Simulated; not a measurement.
Geometry relaxation, with input and output: BC63 (part 1 of 3)

System: BC63 (defect cell, 64 atoms in the cell).
Method: DFT PBE, scalar-relativistic, plane waves, PAW, spin-polarised.

The structure derives from an entry of the Crystallography Open Database.

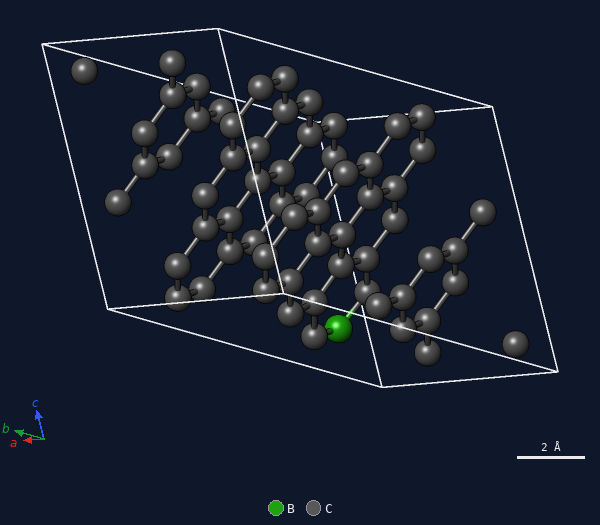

Fig. 1: The input geometry (ball-and-stick view of the cell of the calculation, seen at an oblique angle). An atom can appear more than once, as a periodic image. Near neighbours in the periodic cell (some may lie outside the picture): B has 3 C at 1.37 to 1.42 Å; C has 3 C at 1.34 to 1.50 Å; C has 1 B at 1.37 to 1.42 Å and 2 C at 1.37 to 1.50 Å.

Input
```yaml
crystal:
  lattice:
    - [-4.912115, -2.836011, 6.694023]
    - [4.912115, -2.836011, 6.694023]
    - [0.0, 5.672022, 6.694023]
  atoms:
    - { symbol: B, position: [0.9190479012, 0.1710432417, 0.1664698323], spin: 0.5 }
    - { symbol: C, position: [0.418, 0.168, 0.168] }
    - { symbol: C, position: [0.6628495143, 0.4190835413, 0.1771729601] }
    - { symbol: C, position: [0.918, 0.668, 0.168] }
    - { symbol: C, position: [0.6644111729, 0.1738046491, 0.4140751488] }
    - { symbol: C, position: [0.918, 0.418, 0.418] }
    - { symbol: C, position: [0.918, 0.168, 0.668] }
    - { symbol: C, position: [0.168, 0.418, 0.168] }
    - { symbol: C, position: [0.418, 0.668, 0.168] }
    - { symbol: C, position: [0.668, 0.918, 0.168] }
    - { symbol: C, position: [0.168, 0.168, 0.418] }
    - { symbol: C, position: [0.418, 0.418, 0.418] }
    - { symbol: C, position: [0.668, 0.668, 0.418] }
    - { symbol: C, position: [0.9209033172, 0.9116746741, 0.4239947752] }
    - { symbol: C, position: [0.418, 0.168, 0.668] }
    - { symbol: C, position: [0.668, 0.418, 0.668] }
    - { symbol: C, position: [0.918, 0.668, 0.668] }
    - { symbol: C, position: [0.668, 0.168, 0.918] }
    - { symbol: C, position: [0.9119877425, 0.4224207765, 0.9116005445] }
    - { symbol: C, position: [0.160402569, 0.9221541638, 0.1720920546] }
    - { symbol: C, position: [0.168, 0.668, 0.418] }
    - { symbol: C, position: [0.418, 0.918, 0.418] }
    - { symbol: C, position: [0.168, 0.418, 0.668] }
    - { symbol: C, position: [0.418, 0.668, 0.668] }
    - { symbol: C, position: [0.668, 0.918, 0.668] }
    - { symbol: C, position: [0.1642337209, 0.1703330592, 0.9202595733] }
    - { symbol: C, position: [0.418, 0.418, 0.918] }
    - { symbol: C, position: [0.668, 0.668, 0.918] }
    - { symbol: C, position: [0.918, 0.918, 0.918] }
    - { symbol: C, position: [0.168, 0.918, 0.668] }
    - { symbol: C, position: [0.168, 0.668, 0.918] }
    - { symbol: C, position: [0.418, 0.918, 0.918] }
    - { symbol: C, position: [0.582, 0.082, 0.082] }
    - { symbol: C, position: [0.8372374476, 0.3309221306, 0.0854250201], spin: 0.5 }
    - { symbol: C, position: [0.8333275605, 0.0821437796, 0.3246085579], spin: 0.5 }
    - { symbol: C, position: [0.0830791556, 0.0807044699, 0.0855500264], spin: 0.5 }
    - { symbol: C, position: [0.332, 0.332, 0.082] }
    - { symbol: C, position: [0.582, 0.582, 0.082] }
    - { symbol: C, position: [0.832, 0.832, 0.082] }
    - { symbol: C, position: [0.332, 0.082, 0.332] }
    - { symbol: C, position: [0.5824804257, 0.3369057839, 0.3362264431] }
    - { symbol: C, position: [0.832, 0.582, 0.332] }
    - { symbol: C, position: [0.582, 0.082, 0.582] }
    - { symbol: C, position: [0.832, 0.332, 0.582] }
    - { symbol: C, position: [0.832, 0.082, 0.832] }
    - { symbol: C, position: [0.082, 0.582, 0.082] }
    - { symbol: C, position: [0.332, 0.832, 0.082] }
    - { symbol: C, position: [0.082, 0.332, 0.332] }
    - { symbol: C, position: [0.332, 0.582, 0.332] }
    - { symbol: C, position: [0.582, 0.832, 0.332] }
    - { symbol: C, position: [0.082, 0.082, 0.582] }
    - { symbol: C, position: [0.332, 0.332, 0.582] }
    - { symbol: C, position: [0.582, 0.582, 0.582] }
    - { symbol: C, position: [0.832, 0.832, 0.582] }
    - { symbol: C, position: [0.332, 0.082, 0.832] }
    - { symbol: C, position: [0.582, 0.332, 0.832] }
    - { symbol: C, position: [0.832, 0.582, 0.832] }
    - { symbol: C, position: [0.0762282666, 0.8287357331, 0.3440100271] }
    - { symbol: C, position: [0.082, 0.582, 0.582] }
    - { symbol: C, position: [0.332, 0.832, 0.582] }
    - { symbol: C, position: [0.0815988499, 0.3327814386, 0.8336611516] }
    - { symbol: C, position: [0.332, 0.582, 0.832] }
    - { symbol: C, position: [0.582, 0.832, 0.832] }
    - { symbol: C, position: [0.082, 0.832, 0.832] }
magnetization:
  spin_polarized: true
basis:
  ecutwfc: 420
  fft_grid_basis: typed
kpoints:
  mp_grid: { grid: [3, 3, 3] }
hamiltonian:
  xc: pbe
  pseudopotentials: { kind: paw }
scf:
  occupations: { method: gaussian, width: 0.05 }
output:
  forces: true
  stress: false
  eigenvalues: false
  bader: false
  write_density: false
  volumetric_format: npy
  populations: true
relax:
  adjacent_minimum: "off"
  max_steps: 30
  f_tol: 0.05
```

Run on 4 threads of Intel Xeon (Granite Rapids), 32 GiB of memory available, shared host.

Launched with:
```bash
dft run input.yaml --threads 4 --pin off --max-ram 10240MiB --backend cpu --events-out ev --progress --plain --runs-dir out
```

Log
```
settings of this run that can trade accuracy for cost: output.eigenvalues: false. Do not mix this run's numbers with those of runs without the same settings; the input reference describes each key
Engine: dft, x86_64-unknown-linux-gnu
Pseudopotentials: kind: paw
Pseudopotential: B, paw, valence charge 3, recommended cutoff 420 eV (normal), B.paw
Pseudopotential: C, paw, valence charge 4, recommended cutoff 420 eV (normal), C.paw
Functional definition: PBE
  parameter kappa = 0.804
  parameter beta = 0.06672455060314922
  exchange = pbe_x(kappa = kappa, mu = beta*pi^2/3)
  correlation = pbe_c(beta = beta)
Crystal: 64 atoms, lattice volume = 559.519 Å³
Basis set: ecut = 420 eV, 10931 PW (Γ), exchange–correlation on 120×120×120 points (8 copies of the dense FFT grid, shifted against one another)
Bands: 193, of which v1, the nominal top of the filled ones, is band 128 counted from 1 (127 counted from 0)
Symmetry: 1 space group operations
Space group: P1 (ITA 1), of the structure as read, at distance tolerance 8.2e-5 Å
Magnetic group: BNS 1.1 (UNI 1), of the structure as read, at distance tolerance 8.2e-5 Å
k-points: 14 of 27 (time reversal used)
Non-local potential: B, projectors of the file, l = 0: 2, l = 1: 2, l = 2: 1
Non-local potential: C, projectors of the file, l = 0: 2, l = 1: 2, l = 2: 1
PAW form: soft (Blöchl's): semilocal exchange-correlation on the pseudo side does not see the compensation charge
PAW one-centre angular grid: B, 110 points (default); XC on 64 Gauss nodes
PAW one-centre angular grid: C, 110 points (default); XC on 64 Gauss nodes
Starting moments: Σ|m| = 2 μB on 4 of 64 sites
Initial wavefunctions: pseudopotential atomic-orbital guess
Functional: x = pbe(κ = 0.804, μ = 0.2195149727645171), c = pbe(β = 0.06672455060314922)
SCF iter   1: F=—  HF=-15997.602888 eV  |F-HF|=—  |Δ(HF+E_count)|=         —  Δρ=7.01e-2 (↑6.61e-2 ↓7.01e-2)  dr2=9.57e1  dr2_m=2.99e-1  M=0.085 μB ∫|m|=0.440 μB  β_m=0.30  ethr=3.10e-3  ⟨swp⟩=6.3  Hψ=24716  notcnv=0  defer=1025
preconditioner: auto → Kerker (q_TF=auto, 2.393 Å⁻¹)  [metal: Δε(μ)=0.018 eV  Ē_g=16.310 eV  σ=0.050 eV  W_gap=0.20  n_scr=130 (ndim 8)  ℏωp=25.1 eV  f_vac=0.000  D(μ)=3.61/eV (n_scr^D=14)]
spin=Collinear: Kerker preconditioning applied to the charge; magnetization (m = ρ↑ − ρ↓) channel mixes plain (no charge-response kernel on spin).
SCF iter   2: F=—  HF=-15983.486374 eV  |F-HF|=—  |Δ(HF+E_count)|=    1.41e1  Δρ=5.21e-2 (↑4.92e-2 ↓5.21e-2)  dr2=5.74e1  dr2_m=1.49e-1  M=0.083 μB ∫|m|=0.381 μB  β_m=0.30  ethr=3.10e-3  ⟨swp⟩=2.5  Hψ=8959  notcnv=0  defer=1700
SCF iter   3: F=—  HF=-15959.796951 eV  |F-HF|=—  |Δ(HF+E_count)|=    2.37e1  Δρ=1.20e-2 (↑1.20e-2 ↓1.13e-2)  dr2=2.70e0  dr2_m=7.59e-2  M=0.094 μB ∫|m|=0.291 μB  β_m=0.30  ethr=3.10e-3  ⟨swp⟩=3.3  Hψ=7696  notcnv=0  defer=1700
SCF iter   4: F=—  HF=-15960.286033 eV  |F-HF|=—  |Δ(HF+E_count)|=   4.89e-1  Δρ=8.23e-3 (↑8.23e-3 ↓7.95e-3)  dr2=1.50e0  dr2_m=4.18e-2  M=0.079 μB ∫|m|=0.237 μB  β_m=0.30  ethr=1.06e-3  ⟨swp⟩=1.8  Hψ=6279  notcnv=0  defer=1679
SCF iter   5: F=—  HF=-15960.583010 eV  |F-HF|=—  |Δ(HF+E_count)|=   2.97e-1  Δρ=4.28e-3 (↑2.70e-3 ↓4.28e-3)  dr2=2.99e-1  dr2_m=2.20e-2  M=0.066 μB ∫|m|=0.196 μB  β_m=0.30  ethr=5.86e-4  ⟨swp⟩=2.7  Hψ=6837  notcnv=0  defer=1679
SCF iter   6: F=—  HF=-15960.656239 eV  |F-HF|=—  |Δ(HF+E_count)|=   7.32e-2  Δρ=2.42e-3 (↑2.22e-3 ↓2.42e-3)  dr2=8.89e-2  dr2_m=1.23e-2  M=0.056 μB ∫|m|=0.162 μB  β_m=0.30  ethr=1.17e-4  ⟨swp⟩=2.9  Hψ=9421  notcnv=0  defer=1655
SCF iter   7: F=—  HF=-15960.688384 eV  |F-HF|=—  |Δ(HF+E_count)|=   3.21e-2  Δρ=1.63e-3 (↑1.54e-3 ↓1.63e-3)  dr2=4.32e-2  dr2_m=7.03e-3  M=0.045 μB ∫|m|=0.137 μB  β_m=0.30  ethr=3.49e-5  ⟨swp⟩=2.0  Hψ=5661  notcnv=0  defer=1655
Mixer restart at iter 7: flushing history
spin-set hold released at iteration 7 (site moments contracting): the magnetisation degrees of freedom join the quasi-Newton model from the next iteration; the mixer history was flushed
SCF iter   8: F=—  HF=-15960.700501 eV  |F-HF|=—  |Δ(HF+E_count)|=   1.21e-2  Δρ=1.27e-3 (↑1.17e-3 ↓1.27e-3)  dr2=3.49e-2  dr2_m=4.06e-3  M=0.037 μB ∫|m|=0.115 μB  β_m=0.65  ethr=1.69e-5  ⟨swp⟩=1.2  Hψ=4751  notcnv=0  defer=1655
SCF iter   9: F=—  HF=-15960.711006 eV  |F-HF|=—  |Δ(HF+E_count)|=   1.05e-2  Δρ=3.20e-4 (↑3.20e-4 ↓2.64e-4)  dr2=1.18e-2  dr2_m=5.99e-5  M=0.003 μB ∫|m|=0.028 μB  β_m=0.82  ethr=1.37e-5  ⟨swp⟩=2.0  Hψ=6738  notcnv=0  defer=1655
SCF iter  10: F=—  HF=-15960.707910 eV  |F-HF|=—  |Δ(HF+E_count)|=   3.10e-3  Δρ=2.62e-4 (↑2.62e-4 ↓2.16e-4)  dr2=4.42e-3  dr2_m=3.73e-5  M=-0.003 μB ∫|m|=0.010 μB  β_m=0.86  ethr=4.62e-6  ⟨swp⟩=2.0  Hψ=6389  notcnv=0  defer=1655
SCF iter  11: F=—  HF=-15960.706037 eV  |F-HF|=—  |Δ(HF+E_count)|=   1.87e-3  Δρ=1.23e-4 (↑1.23e-4 ↓9.53e-5)  dr2=3.15e-4  dr2_m=3.23e-5  M=-0.005 μB ∫|m|=0.019 μB  β_m=0.93  ethr=1.73e-6  ⟨swp⟩=2.0  Hψ=6869  notcnv=0  defer=1655
SCF iter  12: F=—  HF=-15960.706105 eV  |F-HF|=—  |Δ(HF+E_count)|=   6.72e-5  Δρ=5.24e-5 (↑5.24e-5 ↓4.55e-5)  dr2=8.55e-5  dr2_m=4.98e-6  M=-0.002 μB ∫|m|=0.011 μB  β_m=0.96  ethr=1.23e-7  ⟨swp⟩=2.0  Hψ=7856  notcnv=0  defer=1656
SCF iter  13: F=—  HF=-15960.706117 eV  |F-HF|=—  |Δ(HF+E_count)|=   1.21e-5  Δρ=2.67e-5 (↑2.19e-5 ↓2.67e-5)  dr2=2.84e-5  dr2_m=4.13e-7  M=-0.000 μB ∫|m|=0.004 μB  β_m=0.93  ethr=2.45e-8  ⟨swp⟩=3.0  Hψ=12646  notcnv=0
SCF iter  14: F=-15960.706110 eV  HF=-15960.706114 eV  |F-HF|=4.32e-6  |Δ(HF+E_count)|=   2.83e-6  Δρ=9.94e-6 (↑9.94e-6 ↓8.23e-6)  dr2=7.20e-6  dr2_m=1.09e-7  M=0.000 μB ∫|m|=0.001 μB  ethr=1.11e-8  ⟨swp⟩=3.0  Hψ=12427  notcnv=0
WARN: the starting moments were not kept: the SCF closed with an absolute magnetisation of 1.4e-3 μB, where they sum to 2 μB in size (4 sites). That is at most 0.1 of that sum. Measured as dr2_m measures the in/out step, that magnetisation stands 5.3e-8 eV from none, at or under the dr2_threshold of 6.3e-5 eV: it is no larger than a step whose dr2_m would equal this threshold. The system may hold no moment; this SCF shows only that its start led to no more than that. To try another start: raise the starting moments (crystal.atoms[].spin, magnetization.per_species, magnetization.initial_magnetization, or on a non-collinear deck that types none of these the spinor_matrix: blocks that start its atoms; where the total moment is fixed, keep their sum and leave initial_magnetization as it is; typed ones take the place of any that the run laid by itself, positive ones on a crystal's lanthanoids without a Hubbard term where scf.initial_density.shell_occupations: [] is typed) or, if the notice of its spin-set hold's release reads "site moments contracting" or "site moments show no strong build", lengthen the hold (scf.mixing.spin_hold: { on: { confirm: 4 } }). Each may lead to a state that holds a moment. A second SCF, from the converged charge density, with the starting moments and any scf.initial_density.shell_occupations laid on it anew, would have followed, and was not run: the deck does not ask for one (magnetization.retry_lost_moments is false, the default). To let it run, set magnetization.retry_lost_moments: true and run the deck again, where that key's refused combinations let it; where memory then withholds it, that run's warning says so.
SCF 1 converged in 14 iterations: F = -15960.706110 eV  dr2 = 7.20e-6
  greatest PAW one-centre occupation: 0.696 electrons in one spin orbital (limit 2), on the C atom at site 35 (counted from 0), in its partial waves of l = 0
relax step   1: F+E_penalty+E_count = -15960.70610950 eV  Δ(F+E_penalty+E_count) = +0.000e0 eV  max|allowed force component| = 7.342e0 eV/Å  Δτ_max = 0.0000 Å  (14 SCF iters, dr2 threshold 6.25e-5 eV, accepted)
Initial density: handed on by an earlier stage of this run
Starting moments: Σ|m| = 2 μB on 4 of 64 sites; this step starts from the density that it was given
Initial wavefunctions: those handed on with the density
iter 1 solved again at ethr=2.75e-4 eV; its pass at ethr=3.10e-3 eV (dr2=7.02e-1 eV) is discarded
```

Run time: the run behind this (64 atoms in its input) took 3.1 min of wall time on 4 threads of Intel Xeon 6975P-C (Granite Rapids). The machine was shared, so the time is rough. The program was a development build.
